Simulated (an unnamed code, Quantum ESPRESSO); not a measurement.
# CsH (Pm-3m): potentials for phonons, part 3 of 3

Wanted: the same phonon run on CsH (Pm-3m) at several levels.

Quantum ESPRESSO 7.5; DFT LDA, scalar-relativistic, plane waves, PseudoDojo norm-conserving pseudopotentials.

So far, mean static dielectric tensor (ions relaxed, fixed cell): step 6 (modes with the sum rule) 12.4.

**10. Linear response at Γ, LDA, GBRV ultrasoft**

Level of this step: DFT LDA, scalar-relativistic, plane waves, GBRV ultrasoft pseudopotentials (Quantum ESPRESSO).

It starts from a fresh copy of the ground state of step 9.

The input, ph.in:

```
phonons
 &inputph
    prefix='x',
    outdir='./tmp',
    fildyn='g.dyn',
    tr2_ph=1.0d-18,
    epsil=.true.,
 /
0.000000000 0.000000000 0.000000000
```

Run with:

```
$ OMP_NUM_THREADS=1 mpirun -n 4 ph.x -nk 4 -in ph.in > ph.out
```

Log:

```text
[banners, grids, parts of the stress and lines that vanish by symmetry left out]
[banner, memory and clock lines left out]
Program PHONON v.7.5

[...]
Exchange-correlation= PZ
                           (   1   1   0   0   0   0   0)
[...]
kinetic-energy cut-off    =      40.0000  Ry
     charge density cut-off    =     240.0000  Ry
     convergence threshold     =      1.0E-18
[...]
Exchange-correlation= PZ
                           (   1   1   0   0   0   0   0)
[...]
q = (   0.0000000   0.0000000   0.0000000 )
     49 Sym.Ops. (with q -> -q+G )
     G cutoff =  286.0687  (  20341 G-vectors)     FFT grid: ( 36, 36, 36)
     G cutoff =  190.7125  (  11067 G-vectors)  smooth grid: ( 27, 27, 27)
     number of k points=    20
[...]
Mode symmetry, O_h (m-3m)  point group:
[...]
Dielectric constant
[...]
End of electric fields calculation
          Dielectric constant in cartesian axis
[...]
Ey  (        0.00000        1.16949        0.00000 )
      Ez  (        0.00000        0.00000        1.16949 )
           atom    2  H     Mean Z*:       -1.17425
      Ex  (       -1.17425        0.00000        0.00000 )
      Ey  (        0.00000       -1.17425        0.00000 )
      Ez  (        0.00000        0.00000       -1.17425 )
          Effective charges Sum: Mean:       -0.00476
[...]
Effective charges (d Force / dE) in cartesian axis with asr applied:
           atom    1  Cs    Mean Z*:        1.17187
[...]
atom    2  H     Mean Z*:       -1.17187
[...]
q = (    0.000000000   0.000000000   0.000000000 )
[...]
freq (    1) =      -0.170325 [THz] =      -5.681435 [cm-1]
     freq (    2) =      -0.170325 [THz] =      -5.681435 [cm-1]
     freq (    3) =      -0.170325 [THz] =      -5.681435 [cm-1]
     freq (    4) =      12.585422 [THz] =     419.804506 [cm-1]
     freq (    5) =      12.585422 [THz] =     419.804506 [cm-1]
     freq (    6) =      12.585422 [THz] =     419.804506 [cm-1]
[...]
Mode symmetry, O_h (m-3m)  point group:
     freq (   1-   3) =         -5.7  [cm-1]   --> T_1u G_15  G_4- I
     freq (   4-   6) =        419.8  [cm-1]   --> T_1u G_15  G_4- I
```

Read from the output:

* miss of the charge sum rule: 0.004760 e
* largest acoustic frequency at the zone centre before the sum rule: -5.68 cm⁻¹
* highest optical zone-centre mode (no LO-TO term): 419.8 cm⁻¹
* lowest optical zone-centre mode: 419.8 cm⁻¹
* mean high-frequency dielectric constant: 4.261
* largest Born charge in size (third of the trace): 1.174 e

Born charge (rows field, columns displacement), before the sum rule (e), principal values of the symmetric part by kind of site:

```
atom  atoms with these values    low  middle   high   mean
 Cs1                        1   1.17    1.17   1.17   1.17
  H2                        1  -1.17   -1.17  -1.17  -1.17
```

In full for Cs1:

```
1.17 0.00 0.00
0.00 1.17 0.00
0.00 0.00 1.17
```

The acoustic modes at Γ come out as far as 5.7 cm⁻¹ from zero, where they should vanish, a small numerical error; the Born charges miss their sum rule by 0.0048 e, which is good.

**11. Modes with the sum rule, LDA, GBRV ultrasoft**

The input, dynmat.in:

```
 &input
    fildyn='g.dyn',
    asr='simple',
    fileig='dynmat.eig',
    lperm=.true.,
 /
```

Run with:

```
$ dynmat.x -in dynmat.in > dynmat.out
```

Log:

```text
[banners, grids, parts of the stress and lines that vanish by symmetry left out]
[banner, memory and clock lines left out]
Program DYNMAT v.7.5

     Reading Dynamical Matrix from file g.dyn
     ...Force constants read
     ...epsilon and Z* read
     A direction for q was not specified:TO-LO splitting will be absent

     Polarizability (A^3 units)
     multiply by 0.479190 for Clausius-Mossotti correction
        12.411248    0.000000    0.000000
         0.000000   12.411248    0.000000
[...]
IR activities are in (D/A)^2/amu units

# mode   [cm-1]    [THz]      IR
    1     -0.00   -0.0000    0.0000
    2      0.00    0.0000    0.0000
    3      0.00    0.0000    0.0000
    4    419.79   12.5849   31.6700
    5    419.79   12.5849   31.6700
    6    419.79   12.5849   31.6700

Electronic dielectric permittivity tensor (relative, adimensional)
[...]
... with zone-center polar mode contributions
[...]
0.000000   12.273873    0.000000
        -0.000000    0.000000   12.273873
```

Read from the output:

```
mean static dielectric constant : 12.27
```

Unit eigenvectors of the mass-weighted matrix after the sum rule; no LO-TO term. Modes at Γ, with each element's share of the kinetic energy:

```
mode  frequency (cm⁻¹)  symmetry  Cs %  H %
   1               0.0  acoustic    99    1
   2               0.0  acoustic    99    1
   3               0.0  acoustic    99    1
   4             419.8       T1u     1   99
   5             419.8       T1u     1   99
   6             419.8       T1u     1   99
```

With LDA and GBRV ultrasoft the highest optical mode lies at 420 cm⁻¹, +1.0 % from the first level, in a cell 0.5 % smaller.

**12. The ladder**

Simple sum rule. Levels:

```
functional                  potentials  ecutwfc (Ry)  volume (Å³/atom)  pressure (GPa)  gap (eV)  mode 4 (cm⁻¹)  mode 5 (cm⁻¹)  mode 6 (cm⁻¹)  mean ε∞
       LDA  PseudoDojo norm-conserving            74             24.05           -0.01      2.42          415.6          415.6          415.6    4.252
       LDA              GBRV ultrasoft            40             23.92               0     2.426          419.8          419.8          419.8    4.261
```

**13. The same in the unnamed code**

A second program on the same cell, potentials, cutoff and meshes tests the implementation of the phonon response, not its convergence. Its field response is summed in its own way. Its k mesh is centred on Γ.

This step: DFT LDA, scalar-relativistic, plane waves, PseudoDojo norm-conserving pseudopotentials (unnamed code).

The input, input.yaml:

```yaml
crystal:
  lattice:
    - [3.636554819, 0.0, 0.0]
    - [0.0, 3.636554819, 0.0]
    - [0.0, 0.0, 3.636554819]
  atoms:
    - { symbol: Cs, position: [0.0, 0.0, 0.0] }
    - { symbol: H, position: [0.5, 0.5, 0.5] }
kpoints:
  mp_grid: { grid: [6, 6, 6] }
hamiltonian:
  xc: lda
  pseudopotentials: { kind: nc, accuracy: standard }
scf:
  occupations: { method: fixed }
output:
  eigenvalues: true
basis:
  ecutwfc: 1006.821
phonons:
  method: dfpt
  dielectric: true
  rigid_motions: translations
```

Run with:

```
$ dft run input.yaml --threads 4 --pin off --max-ram 8192MiB --backend cpu --events-out ev --progress --plain --runs-dir out
```

Log:

```text
Warning: basis.ecutwfc = 1006.821 eV is below the records' recommended 1006.821291 eV, and the density's cutoff is lower with it unless basis.ecutrho_ratio is high enough to keep the records' density cutoff: compare with a run at a higher cutoff
Engine: dft, aarch64-unknown-linux-gnu
Pseudopotentials: kind: nc
Pseudopotential: Cs, nc, valence charge 9, recommended cutoff 653.07327 eV (normal), Cs.nc.paw (PseudoDojo's, or run here from an input of PseudoDojo's; its table is named by hamiltonian.pseudopotentials.accuracy)
Pseudopotential: H, nc, valence charge 1, recommended cutoff 1006.821291 eV (normal), H.nc.paw (PseudoDojo's, or run here from an input of PseudoDojo's; its table is named by hamiltonian.pseudopotentials.accuracy)
Functional definition: SPW92
  exchange = slater_x
  correlation = pw_c
Crystal: 2 atoms, lattice volume = 48.092 Å³
Basis set: ecut = 1006.821 eV, 3431 PW (Γ), exchange–correlation on 80×80×80 points (8 copies of the dense FFT grid, shifted against one another)
Bands: 9, of which v1, the nominal top of the filled ones, is band 5 counted from 1 (4 counted from 0)
Symmetry: 48 space group operations
k-points: 40 of 216 (irreducible under 8 space group operations, time reversal used)
Non-local potential: Cs, projectors of the file, l = 0: 2, l = 1: 2, l = 2: 2, l = 3: 2
Non-local potential: H, projectors of the file, l = 0: 2, l = 1: 1
Initial density: superposition of atomic densities (chi_scale 0.1, normalization cell, long waves kept (reshape's long-wave potential 0.00 eV rms))
Initial wavefunctions: pseudopotential atomic-orbital guess
Functional: x = slater, c = lda
SCF iter   1: F=—  HF=-654.355796 eV  |F-HF|=—  |Δ(HF+E_count)|=         —  Δρ=3.92e-2  dr2=1.22e0  ethr=3.10e-3  ⟨swp⟩=5.4  Hψ=2435  notcnv=0  defer=69
preconditioner: auto → none  [insulator: Δε(μ)=3.588 eV  Ē_g=11.808 eV  n_scr=6 (ndim 8)  ℏωp=15.1 eV  f_vac=0.000  ε∞_Penn≈2.6]
SCF iter   2: F=—  HF=-653.877146 eV  |F-HF|=—  |Δ(HF+E_count)|=   4.79e-1  Δρ=5.05e-3  dr2=1.79e-2  ethr=3.10e-3  ⟨swp⟩=3.1  Hψ=898  notcnv=0  defer=78
SCF iter   3: F=—  HF=-653.874844 eV  |F-HF|=—  |Δ(HF+E_count)|=   2.30e-3  Δρ=2.57e-3  dr2=1.92e-3  ethr=1.79e-4  ⟨swp⟩=2.5  Hψ=832  notcnv=0  defer=79
SCF iter   4: F=—  HF=-653.875356 eV  |F-HF|=—  |Δ(HF+E_count)|=   5.12e-4  Δρ=3.90e-4  dr2=6.36e-5  ethr=1.92e-5  ⟨swp⟩=2.1  Hψ=472  notcnv=0  defer=79
SCF iter   5: F=—  HF=-653.875351 eV  |F-HF|=—  |Δ(HF+E_count)|=   4.64e-6  Δρ=5.30e-5  dr2=1.23e-6  ethr=6.36e-7  ⟨swp⟩=2.4  Hψ=576  notcnv=0  defer=79
SCF iter   6: F=—  HF=-653.875344 eV  |F-HF|=—  |Δ(HF+E_count)|=   7.00e-6  Δρ=4.97e-6  dr2=1.10e-8  ethr=1.23e-8  ⟨swp⟩=2.2  Hψ=574  notcnv=0  defer=76
SCF iter   7: F=—  HF=-653.875344 eV  |F-HF|=—  |Δ(HF+E_count)|=   2.16e-9  Δρ=7.76e-7  dr2=2.79e-10  ethr=1.10e-10  ⟨swp⟩=2.4  Hψ=591  notcnv=0  defer=76
SCF iter   8: F=-653.875344 eV  HF=-653.875344 eV  |F-HF|=2.27e-13  |Δ(HF+E_count)|=  4.33e-11  Δρ=5.65e-8  dr2=9.44e-13  ethr=1.00e-12  ⟨swp⟩=14.7  Hψ=4388  notcnv=0
SCF 1 converged in 8 iterations: F = -653.875344 eV  dr2 = 9.44e-13
DFPT response loops at Γ: preconditioner auto → none (the input reference at scf.mixing.eps_inf says where Resta's filter doesn't serve); β = 0.50; Broyden in place of MSR1
── the response to a field inside a basis, on 6×6×6 k-points: an SCF that follows is theirs, and a resumed run solves both again ──
Bands: 6, of which v1, the nominal top of the filled ones, is band 5 counted from 1 (4 counted from 0)
k-points: 10 of 216
Initial density: handed on by an earlier stage of this run
Initial wavefunctions: pseudopotential atomic-orbital guess (no wavefunctions were taken with the density)
Eigensolver: Dense (10 Hₖ)
SCF iter   1: F=—  HF=-653.875048 eV  |F-HF|=—  |Δ(HF+E_count)|=         —  Δρ=4.32e-5  dr2=3.43e-7  ethr=1.00e-1
preconditioner: auto → none  [insulator: Δε(μ)=3.040 eV  Ē_g=10.268 eV  n_scr=6 (ndim 8)  ℏωp=15.1 eV  f_vac=0.000  ε∞_Penn≈3.2]
SCF iter   2: F=-653.875048 eV  HF=-653.875048 eV  |F-HF|=3.67e-8  |Δ(HF+E_count)|=   2.57e-8  Δρ=2.12e-5  dr2=3.07e-8  ethr=3.43e-9
SCF 1 converged in 2 iterations: F = -653.875048 eV  dr2 = 3.07e-8
DFPT response loops at Γ: mixed as the last ones told, above
WARN: field response: ε∞ stands inside a basis, on 6×6×6 points; the force constants stand on the 6×6×6 k-mesh, whose period is 11.11 times the interband length at k = (-0.5000, -0.5000, -0.5000), direct gap 2.420 eV, under 14: take them and everything formed from them as unconverged, and compare with a denser kpoints.mp_grid
SCF converged after 8 iterations
Free energy (F): -653.875344 eV
Harris-Foulkes:  -653.875344 eV  (|F-HF|=2.27e-13)
Internal energy: -653.875344 eV  (E = F + TS)
E sigma→0 (E₀):  -653.875344 eV
Fermi energy:    5.380832 eV
--- Per-component energies (eV) ---
  E_band       = -40.663043
  E_kinetic    = 155.308526
  E_local      = -280.023203  (includes V_loc(G=0)·N_el)
  E_nonlocal   = 89.896014
  E_hartree    = 66.842650
  E_xc         = -196.692479
  E_vxc        = -139.529676  (∫ρ·V_xc dr)
  E_ewald      = -489.206852
  E_smearing   = -0.000000  (= −TS)
  E_closure    = -0.000000  (closes the sum)
  Σ components = -653.875344   (vs F -653.875344, Δ=0.00e0)
--- Band table (eV; the first three rows and the last of 40) ---
  k-point 0: bands = ["-16.4486", "-2.1159", "-2.1159", "-2.1159", "3.2244", "8.5271", "8.5271", "13.6552", "15.7774"]
  k-point 1: bands = ["-16.3873", "-2.7878", "-2.0589", "-2.0589", "3.7451", "8.7125", "9.1872", "12.6986", "13.7617"]
  k-point 2: bands = ["-16.2595", "-3.8455", "-1.9411", "-1.9411", "4.7186", "8.8863", "9.1622", "12.2538", "12.2538"]
  k-point 39: bands = ["-15.7200", "-3.4791", "-3.4791", "-3.4791", "5.3808", "7.8011", "7.8011", "7.8011", "17.4230"]
--- Phonons (Γ-DFPT): 2 representative perturbations + reference, on 40 of 216 k-points (Σ response iterations 6) ---
  k mesh reduced under 8 symmetry operations, with k and −k counted as one. Each operation leaves every solved perturbation unchanged. A smaller set is not considered because the run solves the response to a homogeneous field
  ASR residual: 2.478e-5 → 0.000e0 eV/Å²; symmetrization residual: 1.835e-8 eV/Å²
  ASR residual per site (eV/Å²): 2.48e-5 9.05e-6
  Γ frequencies (cm⁻¹): 0.00 0.00 0.00 415.68 415.68 415.68
  ε∞ (high-frequency dielectric tensor):
        4.204096     0.000000     0.000000
        0.000000     4.204096     0.000000
        0.000000     0.000000     4.204096
  ε⁰ (static dielectric tensor: ions relaxed, cell fixed):
       12.192346     0.000000    -0.000000
        0.000000    12.192346     0.000000
       -0.000000     0.000000    12.192346
  ε⁰ − ε∞ (ionic part):
        7.988250     0.000000    -0.000000
        0.000000     7.988250     0.000000
       -0.000000     0.000000     7.988250
  softest optical mode at Γ: 415.68 cm⁻¹; the repairs (sum rule, projections) moved no ω² at Γ by more than (1.57 cm⁻¹)²
  Born effective charges Z* (e; rows j = field, columns β = displacement):
    site 0:
         1.16172    0.00000   -0.00000
         0.00000    1.16172    0.00000
         0.00000    0.00000    1.16172
    site 1:
        -1.16172   -0.00000    0.00000
        -0.00000   -1.16172    0.00000
         0.00000    0.00000   -1.16172
  Z* charge neutrality: 7.588e-4 e pre-enforcement
  solved inside a basis spanned on kpoints, on 6×6×6 k-points, its susceptibility summed on 10×10×10: ε∞ is read to err by 1.6e-2, Z* by 9.9e-3 e (field_mesh: kpoints solves on kpoints); Z* is corrected for what the basis lacks
  optical modes at Γ without the LO–TO term, one row a degenerate level:
      ω (cm⁻¹)  modes    IR ((D/Å)²/amu)
        415.68      3            93.3697
  optical modes at Γ + LO–TO along q̂ = [1.0000, 0.0000, 0.0000]:
      ω (cm⁻¹)  modes    IR ((D/Å)²/amu)
        415.68      2            62.2465
        707.89      1            31.1232
  optical modes at Γ + LO–TO along q̂ = [0.0000, 1.0000, 0.0000]:
      ω (cm⁻¹)  modes    IR ((D/Å)²/amu)
        415.68      2            62.2465
        707.89      1            31.1232
  optical modes at Γ + LO–TO along q̂ = [0.0000, 0.0000, 1.0000]:
      ω (cm⁻¹)  modes    IR ((D/Å)²/amu)
        415.68      2            62.2465
        707.89      1            31.1232
```

The job ended after 50 s (4 threads; peak memory 0.53 GiB).

Read from the output:

| Quantity | Value |
| --- | --- |
| gap on the k-mesh | 2.420 eV |
| volume per atom | 24.05 Å³ |
| sum-rule residual before enforcement | 2.48e-5 eV/Å² |
| miss of the charge sum rule | 7.59e-4 e |
| estimated error of the dielectric tensor | 0.01626 |
| estimated error of the Born charges | 0.009905 e |
| highest optical zone-centre mode (no LO-TO term) | 415.7 cm⁻¹ |
| lowest optical zone-centre mode | 415.7 cm⁻¹ |
| mean high-frequency dielectric constant | 4.204 |
| largest Born charge in size (third of the trace) | 1.162 e |
| mean static dielectric constant | 12.19 |
| highest mode moved by the LO-TO term | 707.9 cm⁻¹ |

Transverse modes. Lines of the infrared spectrum (strongest = 100):

```
position (cm⁻¹)  label  IR intensity ((D/Å)²/amu), degenerate modes summed, relative
            416    T1u                                                           100
```

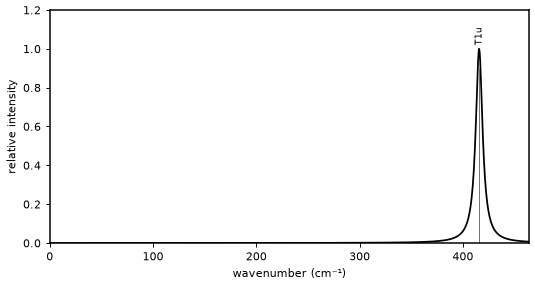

The infrared spectrum, broadened with Lorentzians of width 8 cm⁻¹; bars mark the lines.

The log warns that the force constants on this k mesh are to be taken as unconverged.

**14. The two compared: QE PseudoDojo and the unnamed code, PseudoDojo**

Worked out from the results:

```
root-mean-square difference : 0.04 cm⁻¹
largest difference          : 0.04 cm⁻¹
```

Frequencies side by side, by row:

```csv
q (reciprocal lattice),mode,QE PseudoDojo (cm⁻¹),"unnamed code, PseudoDojo (cm⁻¹)"
0 0 0,1,0,0
0 0 0,2,0,0
0 0 0,3,0,0
0 0 0,4,415.6,415.7
0 0 0,5,415.6,415.7
0 0 0,6,415.6,415.7
```

The two runs side by side. Further quantities:

| quantity | QE PseudoDojo | unnamed code, PseudoDojo |
| --- | --- | --- |
| mean ε∞ | 4.252 | 4.204 |
| largest Born charge in size (e; the first before, the second after the charge sum rule) | 1.176 | 1.162 |

At the zone centre the largest difference (acoustic modes at Γ apart) is 0.010 % of the highest mode.

**15. Outcome**

- space group after relaxation: Pm-3m
- volume per atom: 24.0 Å³
- gap on the k-mesh: 2.42 eV
- highest optical zone-centre mode (no LO-TO term): 415.6 cm⁻¹
- highest mode moved by the LO-TO term: 710.0 cm⁻¹
- mean high-frequency dielectric constant: 4.25
- largest Born charge in size (third of the trace): 1.18 e
- mean static dielectric constant: 12.4
- imaginary optical modes at the zone centre, first level (no q mesh in this session): none
- highest listed optical mode, LDA with PseudoDojo NC: 415.6 cm⁻¹
- highest listed optical mode, LDA with GBRV ultrasoft: 419.8 cm⁻¹
- largest difference from the unnamed code, PseudoDojo: 0.04 cm⁻¹

Counted from their means, the levels span 0.5 % in volume and 1.0 % in the highest listed mode, with one functional throughout. At the LDA level the optical modes of CsH (Pm-3m) at the zone centre (no LO-TO term) lie at 416 cm⁻¹. Along the directions run, the highest mode that the macroscopic field moves lies at 710 cm⁻¹. Lattice motion raises the mean dielectric constant from 4.252 to 12.41. The Lyddane-Sachs-Teller relation holds: (ωLO/ωTO)² is 2.92 and ε₀/ε∞ is 2.92. QE PseudoDojo and the unnamed code, PseudoDojo agree to 0.04 cm⁻¹ (0.010 % of the highest mode compared) on all solved modes but the acoustic ones at Γ, without the LO-TO term. The highest LO mode, which hangs on the field response, is 710 against 708 cm⁻¹. These are harmonic frequencies at zero temperature: anharmonic shifts and linewidths and thermal expansion are left out. Spin-orbit coupling is left out, which can matter for the heavy elements here. The LDA runs differ in the fit of the correlation energy, Perdew-Zunger in some and Perdew-Wang in others. The unnamed code's log warns that force constants on this k mesh are to be taken as unconverged, an error that the frequencies of both programs share. The structure comes from a database and need not be the phase that is stable at ambient conditions.

[Host names and launcher messages were left out of these logs when they were recorded.]

[Logs are printed without paths, hosts, clocks, repeated set-up lines and the standing remarks that a program may print on its own settings, such as how far it seeks lower states.]

[Hosts, paths, dates, database ids (printed as entryN), source tags and the programs' standing remarks are cut or masked in the printed files.]
